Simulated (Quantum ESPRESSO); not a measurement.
# Magnetic state of BaYFeCuO5 from several starts

Aim: find out which collinear order of BaYFeCuO5 costs least.

Program: Quantum ESPRESSO 7.5. Level of theory: PBE with U = 6 eV on Cu d and U = 4.5 eV on Fe d (ortho-atomic projectors); plane waves with GBRV 1.5 PBE potentials, no spin-orbit coupling. Results are calculated unless marked as measured.

## Step 1: The starting structure

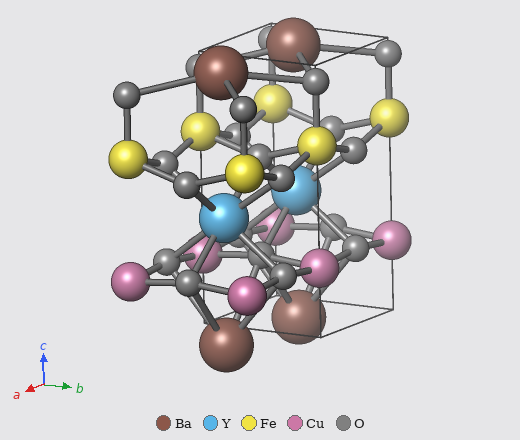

The cell as given, slightly off an axis (barium brown, yttrium blue, iron yellow, copper pink, oxygen grey). 2×1×1 cells are drawn. Some periodic images of atoms are drawn too.

The cell comes from Materials Project 2023-11-01, a database of computed structures, and need not be the stable phase.

## Step 2: Run 1 (ferro ++)

The signs are those of the starting moments on the seeded atoms, the atoms that are given a moment.

pw.in

```
&CONTROL
  calculation = 'scf'
  prefix = 'pwscf'
  outdir = './tmp'
  pseudo_dir = './pseudo'
  disk_io = 'nowf'
/
&SYSTEM
  ibrav = 0
  celldm(1) = 8
  nat = 9
  ntyp = 5
  ecutwfc = 40
  ecutrho = 280
  nbnd = 59
  occupations = 'smearing'
  smearing = 'fd'
  degauss = 0.00367493
  nspin = 2
  starting_magnetization(1) = 0
  starting_magnetization(2) = 0
  starting_magnetization(3) = 0.25
  starting_magnetization(4) = 0.0526
  starting_magnetization(5) = 0
/
&ELECTRONS
  conv_thr = 1.8d-08
  electron_maxstep = 150
  mixing_beta = 0.3
/
ATOMIC_SPECIES
Ba    137.3270 ba_pbe_v1.uspp.F.UPF
Y      88.9058 y_pbe_v1.4.uspp.F.UPF
Fe     55.8450 fe_pbe_v1.5.uspp.F.UPF
Cu     63.5460 cu_pbe_v1.2.uspp.F.UPF
O      15.9990 o_pbe_v1.2.uspp.F.UPF
CELL_PARAMETERS alat
   0.9211151103205    0.0000000000000    0.0000000000000
   0.0000000000000    0.9211151103205    0.0000000000000
   0.0000000000000    0.0000000000000    1.8767822093194
ATOMIC_POSITIONS crystal
Ba      0.5000000000    0.5000000000    0.9977590000
Y       0.5000000000    0.5000000000    0.4640000000
Fe      0.0000000000    0.0000000000    0.7053450000
Cu      0.0000000000    0.0000000000    0.2551530000
O       0.5000000000    0.0000000000    0.6361660000
O       0.0000000000    0.5000000000    0.6361660000
O       0.5000000000    0.0000000000    0.2765140000
O       0.0000000000    0.5000000000    0.2765140000
O       0.0000000000    0.0000000000    0.9403000000
K_POINTS automatic
6 6 6 0 0 0
HUBBARD {ortho-atomic}
U Fe-3d 4.5000
U Cu-3d 6.0000
```

The run is started by

```
$ OMP_NUM_THREADS=1 mpirun -n 4 pw.x -nk 4 -in pw.in > pw.out
```

Output:

```text
Program PWSCF v.7.5 starts
     [... lines left out ...]
     number of atoms/cell      =            9
     [... lines left out ...]
     number of electrons       =        86.00
     number of Kohn-Sham states=           59
     kinetic-energy cutoff     =      40.0000  Ry
     charge density cutoff     =     280.0000  Ry
     scf convergence threshold =      1.8E-08
     [... lines left out ...]
      8 Sym. Ops. (no inversion) found
     [... lines left out ...]
     number of k points=    40  Fermi-Dirac smearing, width (Ry)=  0.0037
     [... lines left out ...]
     iteration #150     ecut=    40.00 Ry     beta= 0.30
     [... lines left out ...]
     estimated scf accuracy    <       0.00000048 Ry
     total magnetization       =     5.66 Bohr mag/cell
     absolute magnetization    =     5.71 Bohr mag/cell
     [... lines left out ...]
     convergence NOT achieved after 150 iterations: stopping
   JOB DONE.
[key lines of the parts left out:]
total energy              =    -979.13092694 Ry
```

The job ended after 24 min (4 MPI ranks of Arm Neoverse V1, shared host; peak memory 1.2 GiB).

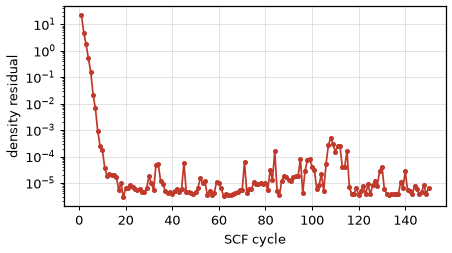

Residual by cycle in this run.

The run stopped without converging, so none of its numbers is a property of the system.

After 150 cycles the residual stands at 6.5e-6, against 9.3e-6 at cycle 76 and a least value of 2.9e-6. The cap of 150 cycles in the input ended the loop.

## Step 3: Start 2: ferri +−

Edit pw.in of step 2 so:

```diff
@@ -14,3 +14,3 @@
   ecutrho = 280
-  nbnd = 59
+  nbnd = 58
   occupations = 'smearing'
@@ -22,3 +22,3 @@
   starting_magnetization(3) = 0.25
-  starting_magnetization(4) = 0.0526
+  starting_magnetization(4) = -0.0526
   starting_magnetization(5) = 0
```

Output:

```text
[banner, memory and clock lines left out]
Program PWSCF v.7.5 starts

     Message from routine setup:
     using ibrav=0 with symmetry is DISCOURAGED, use correct ibrav instead

     bravais-lattice index     =            0
     lattice parameter (alat)  =       8.0000  a.u.
     unit-cell volume          =     815.2891 (a.u.)^3
     number of atoms/cell      =            9
     number of atomic types    =            5
     number of electrons       =        86.00
     number of Kohn-Sham states=           58
     kinetic-energy cutoff     =      40.0000  Ry
     charge density cutoff     =     280.0000  Ry
     scf convergence threshold =      1.8E-08
     mixing beta               =       0.3000
     number of iterations used =            8  plain     mixing
     Exchange-correlation= SLA  PW   PBE  PBE
                           (   1   4   3   4   0   0   0)
     Hubbard projectors: ortho-atomic
     Hubbard parameters of DFT+U (Dudarev formulation) in eV:
     U(Fe-3d) =  4.5000
     U(Cu-3d) =  6.0000

     Internal variables: lda_plus_u =T, lda_plus_u_kind = 0

     Internal variables: orbital_resolved =F, hub_pot_fix =F, apply_U = F

     celldm(1)=   8.000000  celldm(2)=   0.000000  celldm(3)=   0.000000
     celldm(4)=   0.000000  celldm(5)=   0.000000  celldm(6)=   0.000000

     crystal axes: (cart. coord. in units of alat)
               a(1) = (   0.921115   0.000000   0.000000 )
               a(2) = (   0.000000   0.921115   0.000000 )
               a(3) = (   0.000000   0.000000   1.876782 )

     reciprocal axes: (cart. coord. in units 2 pi/alat)
               b(1) = (  1.085641  0.000000  0.000000 )
               b(2) = (  0.000000  1.085641  0.000000 )
               b(3) = (  0.000000  0.000000  0.532827 )

     PseudoPot. # 1 for Ba read from file:
     ba_pbe_v1.uspp.F.UPF
     Pseudo is Ultrasoft + core correction, Zval = 10.0

     PseudoPot. # 2 for Y  read from file:
     y_pbe_v1.4.uspp.F.UPF
     Pseudo is Ultrasoft + core correction, Zval = 11.0

     PseudoPot. # 3 for Fe read from file:
     fe_pbe_v1.5.uspp.F.UPF
     Pseudo is Ultrasoft + core correction, Zval = 16.0

     PseudoPot. # 4 for Cu read from file:
     cu_pbe_v1.2.uspp.F.UPF
     Pseudo is Ultrasoft + core correction, Zval = 19.0

     PseudoPot. # 5 for O  read from file:
     o_pbe_v1.2.uspp.F.UPF
     Pseudo is Ultrasoft + core correction, Zval =  6.0

     atomic species   valence    mass     pseudopotential
     Ba               10.00   137.32700     Ba( 1.00)
     Y                11.00    88.90580     Y ( 1.00)
     Fe               16.00    55.84500     Fe( 1.00)
     Cu               19.00    63.54600     Cu( 1.00)
     O                 6.00    15.99900     O ( 1.00)

     Starting magnetic structure
     atomic species   magnetization
     Ba              0.000
     Y               0.000
     Fe              0.250
     Cu             -0.053
     O               0.000

      8 Sym. Ops. (no inversion) found

   Cartesian axes

     site n.     atom                  positions (alat units)
         1        Ba     tau(   1) = (   0.4605576   0.4605576   1.8725763  )
         2        Y      tau(   2) = (   0.4605576   0.4605576   0.8708269  )
         3        Fe     tau(   3) = (   0.0000000   0.0000000   1.3237789  )
         4        Cu     tau(   4) = (   0.0000000   0.0000000   0.4788666  )
         5        O      tau(   5) = (   0.4605576   0.0000000   1.1939450  )
         6        O      tau(   6) = (   0.0000000   0.4605576   1.1939450  )
         7        O      tau(   7) = (   0.4605576   0.0000000   0.5189566  )
         8        O      tau(   8) = (   0.0000000   0.4605576   0.5189566  )
         9        O      tau(   9) = (   0.0000000   0.0000000   1.7647383  )

     number of k points=    40  Fermi-Dirac smearing, width (Ry)=  0.0037
                       cart. coord. in units 2pi/alat
        k(    1) = (   0.0000000   0.0000000   0.0000000), wk =   0.0046296
        k(    2) = (   0.0000000   0.0000000   0.0888045), wk =   0.0092593
        k(    3) = (   0.0000000   0.0000000   0.1776090), wk =   0.0092593
        k(    4) = (   0.0000000   0.0000000  -0.2664134), wk =   0.0046296
        k(    5) = (   0.0000000   0.1809401   0.0000000), wk =   0.0185185
        [... 35 further k-points ...]

     Dense  grid:    64535 G-vectors     FFT dimensions: (  40,  40,  80)

     Smooth grid:    27781 G-vectors     FFT dimensions: (  30,  30,  64)

     Check: negative core charge=   -0.000013
     Generating pointlists ...
     new r_m :   0.2723 (alat units)  2.1786 (a.u.) for type    1
     new r_m :   0.2321 (alat units)  1.8566 (a.u.) for type    2
     new r_m :   0.1819 (alat units)  1.4552 (a.u.) for type    3
     new r_m :   0.1907 (alat units)  1.5256 (a.u.) for type    4
     new r_m :   0.1819 (alat units)  1.4552 (a.u.) for type    5

     Initial potential from superposition of free atoms

     starting charge      83.9805, renormalised to      86.0000

     negative rho (up, down):  4.836E-02 4.837E-02

     STARTING HUBBARD OCCUPATIONS:

     =================== HUBBARD OCCUPATIONS ===================
     ------------------------ ATOM    3 ------------------------
     Tr[ns(  3)] (up, down, total) =   5.00000  0.00000  5.00000
     Atomic magnetic moment for atom   3 =   5.00000
     [... lines left out ...]
     ------------------------ ATOM    4 ------------------------
     Tr[ns(  4)] (up, down, total) =   3.00000  5.00000  8.00000
     Atomic magnetic moment for atom   4 =  -2.00000
     [... lines left out ...]
     Number of occupied Hubbard levels =   13.0000

     Atomic wfc used for Hubbard projectors are orthogonalized

     Starting wfcs are   72 randomized atomic wfcs

     Self-consistent Calculation

     iteration #  1     ecut=    40.00 Ry     beta= 0.30
     Davidson diagonalization with overlap
     ethr =  1.00E-02,  avg # of iterations =  2.3

     =================== HUBBARD OCCUPATIONS ===================
     ------------------------ ATOM    3 ------------------------
     Tr[ns(  3)] (up, down, total) =   4.94248  0.33911  5.28159
     Atomic magnetic moment for atom   3 =   4.60337
     [... lines left out ...]
     ------------------------ ATOM    4 ------------------------
     Tr[ns(  4)] (up, down, total) =   4.28278  4.87816  9.16094
     Atomic magnetic moment for atom   4 =  -0.59538
     [... lines left out ...]
     Number of occupied Hubbard levels =   14.4425

     negative rho (up, down):  4.677E-02 4.680E-02

     total energy              =    -978.79026006 Ry
     estimated scf accuracy    <       1.66817733 Ry

     total magnetization       =     4.27 Bohr mag/cell
     absolute magnetization    =     5.78 Bohr mag/cell

     iteration #  2     ecut=    40.00 Ry     beta= 0.30
     Davidson diagonalization with overlap
     ethr =  1.94E-03,  avg # of iterations =  2.0

     negative rho (up, down):  4.590E-02 4.596E-02

     total energy              =    -979.05623725 Ry
     estimated scf accuracy    <       0.39242825 Ry

     total magnetization       =     4.30 Bohr mag/cell
     absolute magnetization    =     5.47 Bohr mag/cell

     [... further iterations left out ...]

     iteration # 16     ecut=    40.00 Ry     beta= 0.30
     Davidson diagonalization with overlap
     ethr =  1.04E-10,  avg # of iterations =  3.8

     negative rho (up, down):  4.349E-02 4.358E-02

     total energy              =    -979.13128318 Ry
     estimated scf accuracy    <       0.00000002 Ry

     total magnetization       =     4.30 Bohr mag/cell
     absolute magnetization    =     5.71 Bohr mag/cell

     iteration # 17     ecut=    40.00 Ry     beta= 0.30
     Davidson diagonalization with overlap
     ethr =  2.74E-11,  avg # of iterations =  2.9

     negative rho (up, down):  4.349E-02 4.358E-02

     Magnetic moment per site  (integrated on atomic sphere of radius R)
     atom   1 (R=0.272)  charge=  6.7407  magn=  0.0031
     atom   2 (R=0.232)  charge=  7.5399  magn=  0.0048
     atom   3 (R=0.182)  charge= 12.6739  magn=  3.7873
     atom   4 (R=0.191)  charge= 16.4781  magn= -0.5074
     atom   5 (R=0.182)  charge=  5.1655  magn=  0.1907
     atom   6 (R=0.182)  charge=  5.1655  magn=  0.1907
     atom   7 (R=0.182)  charge=  5.1368  magn= -0.0732
     atom   8 (R=0.182)  charge=  5.1368  magn= -0.0732
     atom   9 (R=0.182)  charge=  5.1203  magn=  0.2139

     End of self-consistent calculation

     =================== HUBBARD OCCUPATIONS ===================
     ------------------------ ATOM    3 ------------------------
     Tr[ns(  3)] (up, down, total) =   4.96479  0.77519  5.73997
     Atomic magnetic moment for atom   3 =   4.18960
     [... lines left out ...]
     ------------------------ ATOM    4 ------------------------
     Tr[ns(  4)] (up, down, total) =   4.38701  4.87708  9.26409
     Atomic magnetic moment for atom   4 =  -0.49006
     [... lines left out ...]
     Number of occupied Hubbard levels =   15.0041

     [... lines left out ...]
     the Fermi energy is    11.0053 ev

!    total energy              =    -979.13128320 Ry
     estimated scf accuracy    <          7.0E-09 Ry
     smearing contrib. (-TS)   =      -0.00034562 Ry
     internal energy E=F+TS    =    -979.13093758 Ry

     The total energy is F=E-TS. E is the sum of the following terms:
     one-electron contribution =    -645.42134453 Ry
     hartree contribution      =     369.43765214 Ry
     xc contribution           =    -160.03950180 Ry
     ewald contribution        =    -543.31749469 Ry
     Hubbard energy            =       0.20975130 Ry

     total magnetization       =     4.30 Bohr mag/cell
     absolute magnetization    =     5.71 Bohr mag/cell

     convergence has been achieved in  17 iterations
```

It took 2.3 min on 4 MPI ranks; peak memory 1.2 GiB.

Spin moment in the atom's sphere by atom:

```
atom  spin moment in the atom's sphere (μB)
 Ba1                                   0.00
  Y2                                   0.00
 Fe3                                   3.79
 Cu4                                  -0.51
  O5                                   0.19
  O6                                   0.19
  O7                                  -0.07
  O8                                  -0.07
  O9                                   0.21
```

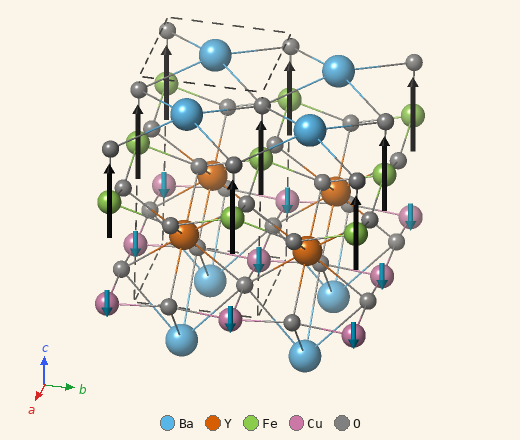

Spin moment in the atom's sphere as arrows, the longest 3.79 μB. Up and down stand for the sign. Arrows give size and sign along the axis of quantisation, drawn up and down the page. Each arrow also spans its atom, so small moments look longer than they are. The two directions have two colours. 2×2×1 cells are drawn. Some periodic images of atoms are drawn too.

This step gave:

| Quantity | Value |
| --- | --- |
| smearing term TS | 0.004702 eV |
| magnetization | 4.298 μB |
| absolute magnetization | 5.712 μB |
| final state | ferrimagnetic |

## Step 4: Start 3: no spin polarisation

Edit pw.in of step 3 so:

```diff
@@ -14,3 +14,3 @@
   ecutrho = 280
-  nbnd = 58
+  nbnd = 56
   occupations = 'smearing'
@@ -18,8 +18,2 @@
   degauss = 0.00367493
-  nspin = 2
-  starting_magnetization(1) = 0
-  starting_magnetization(2) = 0
-  starting_magnetization(3) = 0.25
-  starting_magnetization(4) = -0.0526
-  starting_magnetization(5) = 0
 /
```

Output:

```text
     [... lines left out ...]
Program PWSCF v.7.5 starts
     [... lines left out ...]
     number of atoms/cell      =            9
     [... lines left out ...]
     number of electrons       =        86.00
     number of Kohn-Sham states=           56
     kinetic-energy cutoff     =      40.0000  Ry
     charge density cutoff     =     280.0000  Ry
     scf convergence threshold =      1.8E-08
     [... lines left out ...]
      8 Sym. Ops. (no inversion) found
     [... lines left out ...]
     number of k points=    40  Fermi-Dirac smearing, width (Ry)=  0.0037
     [... lines left out ...]
     iteration # 17     ecut=    40.00 Ry     beta= 0.30
     [... lines left out ...]
     Tr[ns(  3)] =   6.24267
     [... lines left out ...]
     Tr[ns(  4)] =   9.34567
     [... lines left out ...]
     the Fermi energy is    10.2549 ev
!    total energy              =    -978.90236691 Ry
     estimated scf accuracy    <          3.1E-09 Ry
     smearing contrib. (-TS)   =      -0.00280093 Ry
     [... lines left out ...]
     convergence has been achieved in  17 iterations
```

It took 69 s on 4 MPI ranks; peak memory 0.91 GiB.

Numbers from this step:

```
smearing term TS : 0.03811 eV
final state      : non-magnetic (no spin polarisation)
```

## Step 5: Energies of the orders

An order is kept where moments of 0.15 μB or more survive with the typed signs; meshes match where a doubled cell samples the same k points as the first cell.

Ferrimagnetic means that a moment over 0.15 μB on a transition or rare-earth metal, induced ones included, opposes the net moment. Orders:

```
               start    final state  typed order kept  energy over the lowest (meV a seeded atom)  largest site moment (μB)  net moment (μB a cell of the first run)  mesh matched  CPU time (s)
            ferri +-  ferrimagnetic               yes                                           0                     3.787                                    4.298           yes         563.2
no spin polarisation   non-magnetic                 -                                        1557                         0                                        0           yes         275.3
```

## Step 6: Occupations of the corrected shells in the lowest state

Occupations of the Hubbard shells:

```
block  type  shell  spin  electrons             occupation numbers
    3    Fe     3d    up      4.965  0.983 0.995 0.995 0.995 0.996
    3    Fe     3d  down     0.7752  0.073 0.124 0.124 0.215 0.239
    4    Cu     3d    up      4.387  0.470 0.965 0.982 0.982 0.988
    4    Cu     3d  down      4.877  0.952 0.965 0.985 0.985 0.990
```

## Step 7: Outcome

* lowest state found: ferrimagnetic (from ferri +-)
* largest site moment: 3.79 μB
* state without moments (under the same U): 1557 meV a seeded atom higher

Under a U the spinless run pays the Hubbard penalty of a partly filled shell, so its energy overstates what forming the moments gains. Only these 2 starts were compared; other wavevectors, canted and longer-period orders were not. 1 further start did not converge.

[Logs and program files are shortened in this print: banners, set-up blocks, solver, clock and traceback lines can be left out without a mark of their own.]

[Logs are printed without paths, hosts, clocks, repeated set-up lines and the standing remarks that a program may print on its own settings, such as how far it seeks lower states.]

[Hosts, paths, dates, database ids (printed as entryN), source tags and the programs' standing remarks are cut or masked in the printed files.]

[Where a cell is said to come from a database of computed structures, the database is the Materials Project.]
